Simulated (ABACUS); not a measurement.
Run report: GaSb, single-point calculation at one volume of an equation of state (part 1 of 2)

System: GaSb (2 atoms in the cell).
Method: Kohn-Sham DFT of a periodic cell, PBE, SPMS ONCV 1.0 PBE, no spin polarisation (ABACUS 3.10.1).

The structure derives from an entry of the Crystallography Open Database. It belongs to a series of runs on one base structure; here: volume scaled by 0.94.

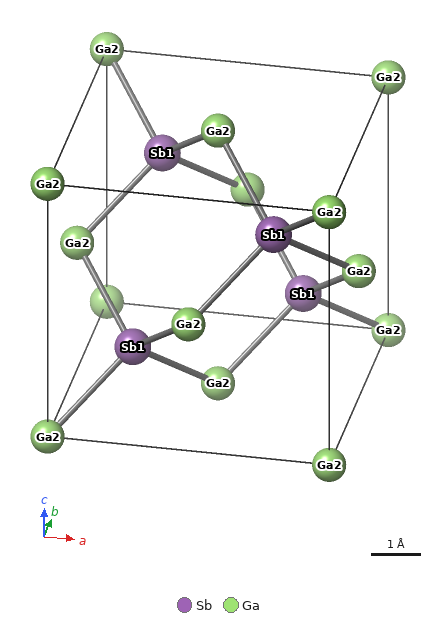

The structure as given in the input (ball-and-stick view of the cell 4 times as large as that of the calculation, set on its symmetry axes, seen at an oblique angle; atoms are numbered from 1 in the order of the input). Near neighbours in the crystal (not all of them lie inside the picture): Sb has 4 Ga at 2.60 Å; Ga has 4 Sb at 2.60 Å.

Input
```
INPUT_PARAMETERS
suffix              GaSb
calculation         scf
basis_type          lcao
pseudo_dir          ./
orbital_dir         ./
symmetry            1
dft_functional      pbe
ecutwfc             100
pseudo_rcut         10
nspin               1
nbands              18
ks_solver           genelpa
smearing_method     fd
smearing_sigma      0.00367493
scf_thr             1e-07
scf_nmax            100
mixing_type         broyden
mixing_beta         0.7
cal_force           1
cal_stress          1
out_mul             1
```

File STRU
```
ATOMIC_SPECIES
Sb 121.7600 51_Sb_15_2.3_2.4_pbe_n_v1.0.upf
Ga 69.7230 31_Ga_13_1.9_2.4_pbe_n_v1.0.upf

NUMERICAL_ORBITAL
Sb_confined-atom_8au_1s1p1d.orb
Ga_confined-atom_8au_1s1p1d.orb

LATTICE_CONSTANT
1.8897261246

LATTICE_VECTORS
0.0000000000 2.9965539066 2.9965539066
2.9965539066 0.0000000000 2.9965539066
2.9965539066 2.9965539066 0.0000000000

ATOMIC_POSITIONS
Direct

Sb
0.0
1
0.7500000000 0.7500000000 0.7500000000 1 1 1

Ga
0.0
1
0.0000000000 0.0000000000 0.0000000000 1 1 1
```

File KPT
```
K_POINTS
0
Gamma
7 7 7 0 0 0
```

Launch command:
```bash
OMP_NUM_THREADS=1 mpirun -np 4 abacus > log
```

What the program printed
```
ABACUS v3.10.1

               Atomic-orbital Based Ab-initio Computation at UStc

 ------------------------------------------------------------------------------------

 READING GENERAL INFORMATION
                           global_out_dir = OUT.GaSb/
                           global_in_card = INPUT
                               pseudo_dir = ./
                              orbital_dir = ./
                                    DSIZE = 4
                                    GSIZE = 1

 READING UNITCELL INFORMATION
                                    ntype = 2
                  lattice constant (Bohr) = 1.88973
              lattice constant (Angstrom) = 1

 READING ATOM TYPE 1
                               atom label = Sb
                      L=0, number of zeta = 1
                      L=1, number of zeta = 1
                      L=2, number of zeta = 1
             number of atom for this type = 1

 READING ATOM TYPE 2
                               atom label = Ga
                      L=0, number of zeta = 1
                      L=1, number of zeta = 1
                      L=2, number of zeta = 1
             number of atom for this type = 1

                        TOTAL ATOM NUMBER = 2
DIRECT COORDINATES
    atom                   x                   y                   z     mag                  vx                  vy                  vz
taud_Sb1            0.7500000000        0.7500000000        0.7500000000  0.0000        0.0000000000        0.0000000000        0.0000000000
taud_Ga1            0.0000000000        0.0000000000        0.0000000000  0.0000        0.0000000000        0.0000000000        0.0000000000

                          Volume (Bohr^3) = 363.156
                             Volume (A^3) = 53.8141

 Lattice vectors: (Cartesian coordinate: in unit of a_0)
                   +0            +2.99655            +2.99655
             +2.99655                  +0            +2.99655
             +2.99655            +2.99655                  +0
 Reciprocal vectors: (Cartesian coordinate: in unit of 2 pi/a_0)
            -0.166858           +0.166858           +0.166858
            +0.166858           -0.166858           +0.166858
            +0.166858           +0.166858           -0.166858
 The esolver type has been set to : ksdft_lcao

                PAO radial cut off (Bohr) = 10

 Read in pseudopotential file is 51_Sb_15_2.3_2.4_pbe_n_v1.0.upf
                     pseudopotential type = NC
          exchange-correlation functional = PBE
                 nonlocal core correction = 1
                        valence electrons = 15
                                     lmax = 3
                           number of zeta = 3
                     number of projectors = 8
                           L of projector = 0
                           L of projector = 0
                           L of projector = 1
                           L of projector = 1
                           L of projector = 2
                           L of projector = 2
                           L of projector = 3
                           L of projector = 3
                PAO radial cut off (Bohr) = 10

 Read in pseudopotential file is 31_Ga_13_1.9_2.4_pbe_n_v1.0.upf
                     pseudopotential type = NC
          exchange-correlation functional = PBE
                 nonlocal core correction = 1
                        valence electrons = 13
                                     lmax = 2
                           number of zeta = 3
                     number of projectors = 6
                           L of projector = 0
                           L of projector = 0
                           L of projector = 1
                           L of projector = 1
                           L of projector = 2
                           L of projector = 2
     initial pseudo atomic orbital number = 18

 SETUP THE ELECTRONS NUMBER
            electron number of element Sb = 15
      total electron number of element Sb = 15
            electron number of element Ga = 13
      total electron number of element Ga = 13
            AUTOSET number of electrons:  = 28
                           occupied bands = 14
                                   NLOCAL = 18
                                   NBANDS = 18
                                   NBANDS = 18
                                   NLOCAL = 18

%%%%%%%%%%%%%%%%%%%%%%%%%%%%%%%%%%%%%%%%%%%%%%%%%%%%%%%%%%%%%%%%%%%%%%%%%%%%%%%%%%%%%%%%%%%%%%%%%%%%%%%%%%
 Warning: the number of valence electrons in pseudopotential > 5 for Sb: [Kr] 4d10 5s2 5p3
 Warning: the number of valence electrons in pseudopotential > 3 for Ga: [Ar] 3d10 4s2 4p1
 Pseudopotentials with additional electrons can yield (more) accurate outcomes, but may be less efficient.
 If you're confident that your chosen pseudopotential is appropriate, you can safely ignore this warning.
%%%%%%%%%%%%%%%%%%%%%%%%%%%%%%%%%%%%%%%%%%%%%%%%%%%%%%%%%%%%%%%%%%%%%%%%%%%%%%%%%%%%%%%%%%%%%%%%%%%%%%%%%%

 SETUP THE PLANE WAVE BASIS
 energy cutoff for charge/potential (unit:Ry) = 400
            fft grid for charge/potential = [ 54, 54, 54 ]
                        fft grid division = [ 2, 2, 2 ]
        big fft grid for charge/potential = [ 27, 27, 27 ]
                                     nbxx = 5103
                                     nrxx = 40824

 SETUP PLANE WAVES FOR CHARGE/POTENTIAL
                    number of plane waves = 49061
                         number of sticks = 1777

 PARALLEL PW FOR CHARGE/POTENTIAL
     PROC   COLUMNS(POT)             PW
        1            444          12265
        2            443          12266
        3            445          12265
        4            445          12265
 --------------- sum -------------------
        4           1777          49061
                            number of |g| = 435
                                  max |g| = 36.1664
                                  min |g| = 0.0835251

----------- Double Check Mixing Parameters Begin ------------
mixing_type: broyden
mixing_beta: 0.7
mixing_gg0: 1
mixing_gg0_min: 0.1
mixing_ndim: 8
----------- Double Check Mixing Parameters End ------------

 LATTICE VECTORS: (CARTESIAN COORDINATE: IN UNIT OF A0)
                   +0            +2.99655            +2.99655
             +2.99655                  +0            +2.99655
             +2.99655            +2.99655                  +0
                       right hand lattice = 1
                                   NORM_A = 4.23777
                                   NORM_B = 4.23777
                                   NORM_C = 4.23777
                           ALPHA (DEGREE) = 60
                           BETA  (DEGREE) = 60
                           GAMMA (DEGREE) = 60

 The lattice vectors have been changed (STRU_SIMPLE.cif)

(for optimal symmetric configuration:)
                             BRAVAIS TYPE = 3
                     BRAVAIS LATTICE NAME = 03. Cubic F (face-centered)
                                    ibrav = 3
                                    IBRAV = 3
                                  BRAVAIS = FACE CENTERED CUBIC
                       LATTICE CONSTANT A = 5.99311
Original cell was already a primitive cell.
                        ROTATION MATRICES = 48
              PURE POINT GROUP OPERATIONS = 24
                   SPACE GROUP OPERATIONS = 24
                                       C2 = 3
                                       C3 = 8
                                       C4 = 0
                                       C6 = 0
                                       S1 = 6
                                       S3 = 0
                                       S4 = 6
                                       S6 = 0
                              POINT GROUP = T_d
                                       C2 = 3
                                       C3 = 8
                                       C4 = 0
                                       C6 = 0
                                       S1 = 6
                                       S3 = 0
                                       S4 = 6
                                       S6 = 0
               POINT GROUP IN SPACE GROUP = T_d

 SETUP K-POINTS
                                    nspin = 1
                   Input type of k points = Monkhorst-Pack(Gamma)
                                   nkstot = 343
                       right hand lattice = 1
(for reciprocal lattice: )
                             BRAVAIS TYPE = 2
                     BRAVAIS LATTICE NAME = 02. Cubic I (body-centered)
                                    ibrav = 2
                       right hand lattice = 1
(for k-lattice: )
                             BRAVAIS TYPE = 2
                     BRAVAIS LATTICE NAME = 02. Cubic I (body-centered)
                                    ibrav = 2
                       right hand lattice = 1
                        ROTATION MATRICES = 48
                               nkstot_ibz = 20
K-POINTS REDUCTION ACCORDING TO SYMMETRY
     IBZ    DIRECT_X    DIRECT_Y    DIRECT_Z  WEIGHT  ibz2bz
       1  0.00000000  0.00000000  0.00000000  0.0029       0
       2  0.14285714  0.14285714  0.14285714  0.0233       1
       3  0.28571429  0.28571429  0.28571429  0.0233       2
       4  0.42857143  0.42857143  0.42857143  0.0233       3
       5  0.14285714  0.14285714  0.00000000  0.0175       8
       6  0.28571429  0.14285714  0.28571429  0.0700       9
       7  0.42857143  0.28571429  0.42857143  0.0700      10
       8 -0.42857143  0.42857143  0.42857143  0.0700      11
       9  0.42857143  0.28571429  0.28571429  0.0700      12
      10  0.28571429  0.14285714  0.14285714  0.0350      13
      11  0.28571429  0.28571429  0.00000000  0.0175      16
      12  0.42857143  0.42857143  0.14285714  0.0700      17
      13 -0.28571429  0.42857143  0.42857143  0.0700      18
      14 -0.42857143  0.28571429  0.28571429  0.0350      19
      15  0.42857143  0.42857143  0.00000000  0.0175      24
      16 -0.14285714  0.42857143  0.42857143  0.0350      25
      17  0.42857143  0.28571429  0.14285714  0.0700      66
      18 -0.42857143  0.42857143  0.28571429  0.1399      67
      19 -0.42857143  0.42857143  0.14285714  0.0700      74
      20 -0.28571429  0.42857143  0.28571429  0.0700      75

                               nkstot now = 20
[... K-POINTS DIRECT COORDINATES: 20 rows ...]

           k-point number in this process = 20
       minimum distributed K point number = 20
[... stars of the k points ...]

[... K-POINTS CARTESIAN COORDINATES: 20 rows ...]

[... K-POINTS DIRECT COORDINATES: 20 rows ...]

 SETUP PLANE WAVES FOR WAVE FUNCTIONS
     energy cutoff for wavefunc (unit:Ry) = 100
              fft grid for wave functions = [ 54, 54, 54 ]
                    number of plane waves = 7727
                         number of sticks = 511

 PARALLEL PW FOR WAVE FUNCTIONS
     PROC   COLUMNS(POT)             PW
        1            128           1931
        2            128           1933
        3            128           1933
        4            127           1930
 --------------- sum -------------------
        4            511           7727

 SET NONLOCAL PSEUDOPOTENTIAL PROJECTORS
 SET NONLOCAL PSEUDOPOTENTIAL PROJECTORS
 max number of nonlocal projetors among all species is 8

 -------------------------------------------
 SELF-CONSISTENT
 -------------------------------------------

 SETUP SEARCHING RADIUS FOR PROGRAM TO SEARCH ADJACENT ATOMS
                  longest orb rcut (Bohr) = 8
   longest nonlocal projector rcut (Bohr) = 2.46
                     search radius (Bohr) = 20.9
              searching radius is (Bohr)) = 20.9
         searching radius unit is (Bohr)) = 1.89
                         PeriodicBoundary = 1
                        Radius(unit:lat0) = 11.1
                                   glayer = [ 5, 5, 5 ]
                             glayer_minus = [ 4, 4, 4 ]

Find the coordinate range of the input atom(unit:lat0).
                                  min_tau = [ -24, -24, -24 ]
                                  max_tau = [ 28.5, 28.5, 28.5 ]
                                BoxNumber = [ 9, 9, 9 ]

 SETUP EXTENDED REAL SPACE GRID FOR GRID INTEGRATION
                          real space grid = [ 54, 54, 54 ]
                 big cell numbers in grid = [ 27, 27, 27 ]
             meshcell numbers in big cell = [ 2, 2, 2 ]
                        extended fft grid = [ 34, 34, 34 ]
                dimension of extened grid = [ 96, 96, 96 ]
                            UnitCellTotal = 125
              Atom number in sub-FFT-grid = 2
    Local orbitals number in sub-FFT-grid = 18
                                ParaV.nnr = 5959
                                 init_chg = atomic

 LCAO ALGORITHM --------------- ION=   1  ELEC=   1--------------------------------

 Density error is 0.0183463546256
----------------------------------------------------------
     Energy           Rydberg                 eV
----------------------------------------------------------
 E_KohnSham     -319.8889981276      -4352.3131020468
 E_Harris       -320.5183222211      -4360.8754956064
 E_Fermi        0.7311348408         9.9475998409
----------------------------------------------------------

 LCAO ALGORITHM --------------- ION=   1  ELEC=   2--------------------------------

 Density error is 0.00630061019733
----------------------------------------------------------
     Energy           Rydberg                 eV
```
